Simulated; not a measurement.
# Charge states of H_F in InF₃

H on an F site (H_F) in InF₃ (R3̄c), in a supercell of 64 atoms. The energies are r²SCAN results of an electronic-structure code, at geometries from PBEsol. Formation energies are given with chemical potentials of the pure elements. For F that is the F-rich limit. Other conditions shift all charge states alike, by an amount that depends on the compounds of H too. The solid line is the lowest formation energy, dotted lines continue each charge state, and the slope is the charge.

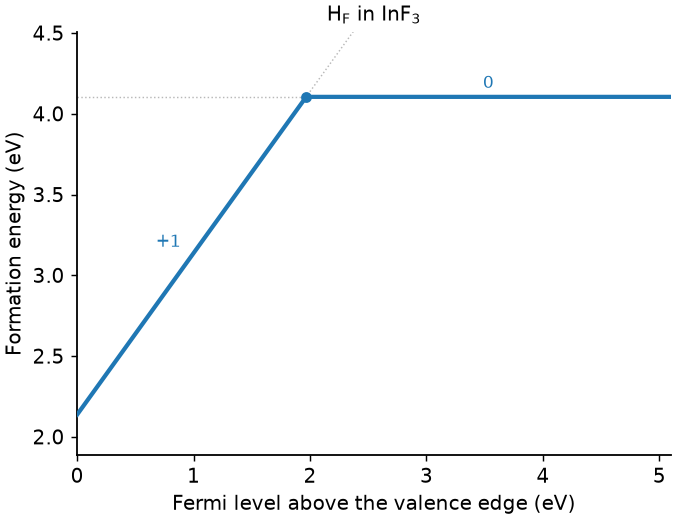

As the Fermi level rises through the gap, the lowest state goes +1 → 0. The transition level is ε(+1/0) = 1.97 eV above the valence edge.

Charge states from +1 to −1 were run. In charge state −1 carriers would sit in a band of the host, so it is left out. The corrections for finite cell size reach 0.27 eV. The gap is 5.10 eV in r²SCAN, as a rule still less than the measured one. The chemical potential of H is that of the pure element; where a compound with the host's elements holds it more firmly, the true limit is lower, which raises all these energies alike and leaves the levels alone.

Values given without a source come from calculations.

Measured cost of this study's runs, whether or not they are used above, all on 4 threads of Arm Neoverse V1, shared host:

| run | level | formula | atoms | charge | k-mesh | cutoff | wall time |
| --- | --- | --- | --- | --- | --- | --- | --- |
| SCF | r2SCAN, spin-polarised | In16HF47 | 64 | -1 | 1×1×1 | 500 eV | 2 min |
| SCF | r2SCAN | In16HF47 | 64 | 0 | 1×1×1 | 500 eV | 39 s |
| SCF | r2SCAN, spin-polarised | In16HF47 | 64 | +1 | 1×1×1 | 500 eV | 2.1 min |
| SCF and bands | r2SCAN | InF3 | 8 | 0 | 2×2×2 | 500 eV | 7.9 s |
| place-levels (post-processing) | r2SCAN | In16HF47 | 64 | 0 | – | – | 0.21 s |

Each time is that of one step. Some steps read the files of earlier runs, which need not all be listed here.
